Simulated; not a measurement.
# Migration path: V_K in K₂MoO₄

A K vacancy in K₂MoO₄ (C2/m), in a supercell of 56 atoms with charge −1. A path for a K atom between two relaxed sites was found by the nudged elastic band method with five images, the highest of which climbs to the saddle (PBEsol). Points are images; the line only guides the eye.

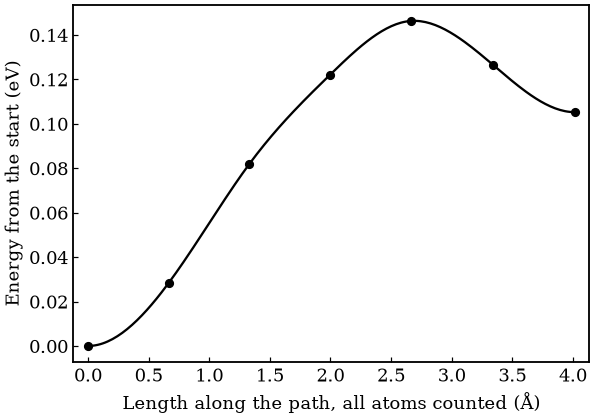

The barrier is 0.15 eV forwards and 0.04 eV back; the end lies 0.11 eV above the start. At the highest image the moving K atom is 2.58 Å from its nearest neighbour, an O atom, against 2.66 Å at the start. With an assumed attempt frequency of 10¹³ per second, that means about 3.5 × 10¹⁰ hops per second at 300 K. No image-charge correction is applied; it largely cancels along a path at fixed charge. The host's structure is taken as given; whether K₂MoO₄ has it at room conditions isn't tested.

Values given without a source come from calculations.

The run (nudged elastic band, PBEsol, K15Mo8O32, 55 atoms, charge -1, k-mesh 1×1×1, cutoff 420 eV) took 18 s on 1 × NVIDIA GB200 (shared by up to 2 runs) with 32 threads of Arm Neoverse V2, shared host.
